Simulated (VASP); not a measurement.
# Sn4Pd: structure and properties in VASP, part 2 of 2

How well does PBE + D3(BJ) reproduce what experiment finds for Sn4Pd? The cell is relaxed first, and properties follow on it. The start is a cell from a database of measured crystal structures.

VASP 6.6.1, plane waves and PAW; the level of theory is named at each step.

Still holding for the runs below: The k-mesh is coarse for a metal.

So far. Step 6 (Density of states (PBE + D3(BJ))): The finer mesh and the other smearing move the Fermi level by -0.05 eV from the 4×4×3 run, one measure of the sampling error in the zero of the bands above. Of the states within 0.3 eV of the Fermi level, the largest shares in the PAW spheres are Sn p 34 %, Pd d 11 % and Sn s 10 %. The rest lies in smaller channels or between the spheres. Step 7 (Vibrations at Γ (PBE + D3(BJ))): The three acoustic modes lie within 0.1 cm⁻¹ of zero, and all others are real.

## Step 8: Core levels (PBE + D3(BJ))

Core levels shift with the potential at each site, so they tell like atoms on unlike sites apart.

Contents of INCAR:

```
SYSTEM = Sn4Pd
PREC = Accurate
ENCUT = 400
EDIFF = 1E-06
NELM = 100
ISMEAR = 1
SIGMA = 0.2
LREAL = .FALSE.
ALGO = Normal
GGA = PE
IVDW = 12
NBANDS = 81
LASPH = .TRUE.
LORBIT = 11
LWAVE = .FALSE.
LCHARG = .FALSE.
KPAR = 4
NCORE = 2
ICORELEVEL = 1
```

Contents of POSCAR:

```
Sn4Pd
1.0
    3.2378176200     -5.7858498800      0.0000000000
    3.2378176200      5.7858498800      0.0000000000
    0.0000000000      0.0000000000      6.3351411800
Sn Pd
8 2
Direct
    0.0417792750      0.2979906100      0.8302381140
    0.7020093900      0.9582207250      0.1697618860
    0.5417792750      0.7979906100      0.6697618860
    0.2020093900      0.4582207250      0.3302381140
    0.4582207250      0.2020093900      0.6697618860
    0.7979906100      0.5417792750      0.3302381140
    0.9582207250      0.7020093900      0.8302381140
    0.2979906100      0.0417792750      0.1697618860
    0.5000000000      0.5000000000      0.0000000000
    0.0000000000      0.0000000000      0.5000000000
```

Contents of KPOINTS:

```
Automatic mesh
0
Gamma
4 4 3
0 0 0
```

PAW data sets: Sn_d and Pd (PBE family, release 64).

On the command line:

```bash
> mpirun -np 8 vasp_std
```

The job ended after 16 s (8 MPI ranks of Intel Xeon 6975P-C (Granite Rapids), shared host; peak memory 2 GiB).

These are scalar-relativistic Kohn-Sham levels of the ground state, with no core hole, so they are not binding energies.

This step gave:

```yaml
scf_cycles: 14
irreducible_k_points: 14
free_energy_toten: -47.91 eV
fermi_energy: 8.824 eV
pressure: -0.002236 GPa
```

Kohn-Sham core levels. Core levels, by row, the first 40 of 80 rows:

| atom | shell | level below the Fermi level (eV) |
| --- | --- | --- |
| Sn1 | 1s | 29003 |
| Sn1 | 2s | 4374 |
| Sn1 | 2p | 3926 |
| Sn1 | 3s | 840.6 |
| Sn1 | 3p | 694.1 |
| Sn1 | 3d | 468.8 |
| Sn1 | 4s | 129.5 |
| Sn1 | 4p | 85.26 |
| Sn2 | 1s | 29003 |
| Sn2 | 2s | 4374 |
| Sn2 | 2p | 3926 |
| Sn2 | 3s | 840.6 |
| Sn2 | 3p | 694.1 |
| Sn2 | 3d | 468.8 |
| Sn2 | 4s | 129.5 |
| Sn2 | 4p | 85.26 |
| Sn3 | 1s | 29003 |
| Sn3 | 2s | 4374 |
| Sn3 | 2p | 3926 |
| Sn3 | 3s | 840.6 |
| Sn3 | 3p | 694.1 |
| Sn3 | 3d | 468.8 |
| Sn3 | 4s | 129.5 |
| Sn3 | 4p | 85.26 |
| Sn4 | 1s | 29003 |
| Sn4 | 2s | 4374 |
| Sn4 | 2p | 3926 |
| Sn4 | 3s | 840.6 |
| Sn4 | 3p | 694.1 |
| Sn4 | 3d | 468.8 |
| Sn4 | 4s | 129.5 |
| Sn4 | 4p | 85.26 |
| Sn5 | 1s | 29003 |
| Sn5 | 2s | 4374 |
| Sn5 | 2p | 3926 |
| Sn5 | 3s | 840.6 |
| Sn5 | 3p | 694.1 |
| Sn5 | 3d | 468.8 |
| Sn5 | 4s | 129.5 |
| Sn5 | 4p | 85.26 |

Atoms of one element give levels within 0.1 eV of each other.

## Step 9: Band structure (PBE + D3(BJ) + SOC)

This step: PBE with D3(BJ), spin-orbit coupling; plane waves and PAW (Sn_d, Pd) (VASP 6.6.1).

The mesh alone shows little of the dispersion and can miss band extrema, so KPOINTS_OPT adds a path through the symmetry points after the self-consistent cycle. Spin-orbit coupling needs spinors and the noncollinear program, where each band holds one electron.

Contents of INCAR:

```
SYSTEM = Sn4Pd
PREC = Accurate
ENCUT = 400
EDIFF = 1E-06
NELM = 100
ISMEAR = 1
SIGMA = 0.2
LREAL = .FALSE.
ALGO = Normal
GGA = PE
IVDW = 12
LNONCOLLINEAR = .TRUE.
MAGMOM = 0 0 0 0 0 0 0 0 0 0 0 0 0 0 0 0 0 0 0 0 0 0 0 0 0 0 0 0 0 0
NBANDS = 162
GGA_COMPAT = .FALSE.
LASPH = .TRUE.
LSORBIT = .TRUE.
LMAXMIX = 4
LORBIT = 11
LWAVE = .FALSE.
LCHARG = .FALSE.
KPAR = 2
NCORE = 4
```

POSCAR is that of step 8.

Contents of KPOINTS:

```
Automatic mesh
0
Gamma
3 3 3
0 0 0
```

Contents of KPOINTS_OPT:

```
Line mode
12
Line-mode
Reciprocal
  0.00000000   0.00000000   0.00000000 GAMMA
  0.32829075   0.32829075   0.00000000 X

  0.32829075   0.32829075   0.00000000 X
  0.00000000   0.50000000   0.00000000 S

  0.00000000   0.50000000   0.00000000 S
  0.00000000   0.50000000   0.50000000 R

  0.00000000   0.50000000   0.50000000 R
  0.32829075   0.32829075   0.50000000 A

  0.32829075   0.32829075   0.50000000 A
  0.00000000   0.00000000   0.50000000 Z

  0.00000000   0.00000000   0.50000000 Z
  0.00000000   0.00000000   0.00000000 GAMMA

  0.00000000   0.00000000   0.00000000 GAMMA
 -0.50000000   0.50000000   0.00000000 Y

 -0.50000000   0.50000000   0.00000000 Y
 -0.32829075   0.67170925   0.00000000 X1

 -0.32829075   0.67170925   0.00000000 X1
 -0.32829075   0.67170925   0.50000000 A1

 -0.32829075   0.67170925   0.50000000 A1
 -0.50000000   0.50000000   0.50000000 T

 -0.50000000   0.50000000   0.50000000 T
 -0.50000000   0.50000000   0.00000000 Y

  0.00000000   0.00000000   0.50000000 Z
 -0.50000000   0.50000000   0.50000000 T
```

On the command line:

```bash
> mpirun -np 8 vasp_ncl
```

Elapsed: 7.8 min, on 8 MPI ranks; peak memory 3.9 GiB.

Numbers from this step:

| Quantity | Value |
| --- | --- |
| SCF cycles | 15 |
| bands | 162 |
| irreducible k-points | 8 |
| free energy (TOTEN) | -48.25 eV |
| energy at zero smearing | -48.25 eV |
| Fermi energy | 8.849 eV |
| pressure | 0.03250 GPa |

On-site spin-orbit energy by atom:

| atom | on-site spin-orbit energy (eV) |
| --- | --- |
| Sn1 | -0.106 |
| Sn2 | -0.106 |
| Sn3 | -0.106 |
| Sn4 | -0.106 |
| Sn5 | -0.106 |
| Sn6 | -0.106 |
| Sn7 | -0.106 |
| Sn8 | -0.106 |
| Pd9 | -0.066 |
| Pd10 | -0.066 |

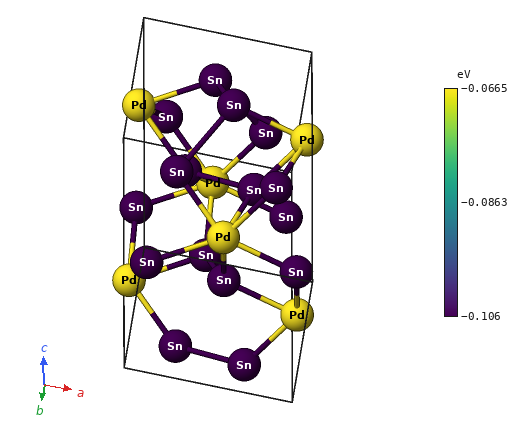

Atoms coloured by on-site spin-orbit energy. Some periodic images of atoms are drawn too.

The electronic bands at the labelled points (eV, zero at the Fermi level; # counts the bands kept):

| point | #51 | #52 | #53 | #54 | #55 | #56 | #57 | #58 |
| --- | --- | --- | --- | --- | --- | --- | --- | --- |
| Γ | -0.50 | -0.50 | -0.23 | -0.23 | -0.15 | -0.15 | -0.08 | -0.08 |
| X | 0.14 | 0.14 | 0.29 | 0.29 | 0.90 | 0.90 | 1.00 | 1.00 |
| S | -1.00 | -1.00 | 0.99 | 0.99 | 0.99 | 0.99 | 1.45 | 1.45 |
| R | -0.38 | -0.38 | 0.30 | 0.30 | 0.30 | 0.30 | 1.10 | 1.10 |
| A | -0.03 | -0.03 | 0.54 | 0.54 | 0.73 | 0.73 | 1.25 | 1.25 |
| Z | -0.96 | -0.96 | 2.51 | 2.51 | 2.51 | 2.51 | 2.77 | 2.77 |
| Γ | -0.50 | -0.50 | -0.23 | -0.23 | -0.15 | -0.15 | -0.08 | -0.08 |
| Y | -0.34 | -0.34 | -0.18 | -0.18 | 0.96 | 0.96 | 1.31 | 1.31 |
| X1 | 0.14 | 0.14 | 0.29 | 0.29 | 0.90 | 0.90 | 1.00 | 1.00 |
| A1 | -0.03 | -0.03 | 0.54 | 0.54 | 0.73 | 0.73 | 1.25 | 1.25 |
| T | -0.07 | -0.07 | 0.40 | 0.40 | 0.40 | 0.40 | 0.96 | 0.96 |
| Y | -0.34 | -0.34 | -0.18 | -0.18 | 0.96 | 0.96 | 1.31 | 1.31 |
| jump to Z | -0.96 | -0.96 | 2.51 | 2.51 | 2.51 | 2.51 | 2.77 | 2.77 |
| T | -0.07 | -0.07 | 0.40 | 0.40 | 0.40 | 0.40 | 0.96 | 0.96 |

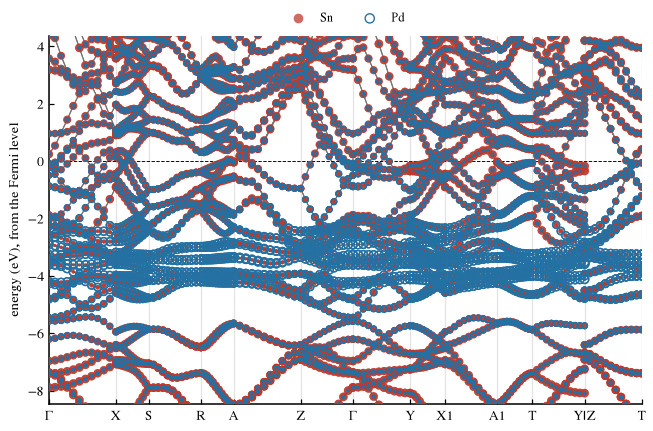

Electronic bands along the path; dots are coloured as in the legend, and their area grows with the weight.

There is no gap at this level.

## Step 10: Results

| Item | Value |
| --- | --- |
| relaxed volume | 23.74 Å³/atom |
| relaxed conventional cell a, b, c | 6.476, 11.572, 6.335 Å |
| space group after relaxing, within 0.02 Å (lengths above averaged to it) | Ccce (No. 68) |
| band gap | none, a metal |
| DOS at the Fermi level | 3.08 states/eV/cell |
| highest zone-centre mode | 166 cm⁻¹ |
| shallowest level of the frozen cores | Pd9 4p, 50.8 eV deep |
| band gap (PBE + D3(BJ) + SOC) | none, a metal |

In words: With PBE + D3(BJ), Sn4Pd relaxes to 23.74 Å³/atom in space group Ccce and comes out as a metal. Against the listed cell the volume lies +0.8 %. Bands along the symmetry lines (PBE + D3(BJ)): Of the bands kept, 5 cross the Fermi level on this path. Vibrations at Γ (PBE + D3(BJ)): The highest mode in this list at Γ, 166.2 cm⁻¹, has its largest share on Sn (51 % of the kinetic energy). Band structure (PBE + D3(BJ) + SOC): Of the bands kept, 10 cross the Fermi level on this path (spinor bands, one electron each). The k-sampling is coarse for a metal, so the Fermi level, pressures and the shape of the cell carry errors. Modes at Γ alone can't show that the crystal is stable at other wave vectors. No search among competing phases was made, and a listed structure need not be the one stable at ambient conditions. All values are for a static lattice at zero temperature.

Computed beside measured:

| quantity | measured | PBE with D3(BJ) |
| --- | --- | --- |
| lattice constant a (our axis c, matched by order of length) (Å) | 6.393 | 6.335 (-0.9 %) |
| lattice constant b (our axis a, matched by order of length) (Å) | 6.434 | 6.476 (+0.6 %) |
| lattice constant c (our axis b, matched by order of length) (Å) | 11.449 | 11.572 (+1.1 %) |

Measured values from arxiv:2303.14912 (2023).

How well it matches: The lattice constant a is off by -0.9 %: fair agreement. The lattice constant b is off by +0.6 %: good agreement. The lattice constant c is off by +1.1 %: fair agreement. The grades are ours: good and fair within 0.7 and 1.5 % for the lattice constant a, 0.7 and 1.5 % for the lattice constant b and 0.8 and 2 % for the lattice constant c. For lattice constants the calculation has a static lattice, without zero-point motion or thermal expansion.

[Lines on the potential files, build, host, timing and source positions are cut from VASP's logs without a mark.]

[Logs are printed without paths, hosts, clocks, repeated set-up lines and the standing remarks that a program may print on its own settings, such as how far it seeks lower states.]

[Hosts, paths, dates, database ids (printed as entryN), source tags and the programs' standing remarks are cut or masked in the printed files.]

[A measured line is paired with the nearest computed mode of its activity, which favours agreement.]

[In band tables of VASP the shares of atoms and orbitals are scaled to a sum of 1 inside the atoms' spheres.]
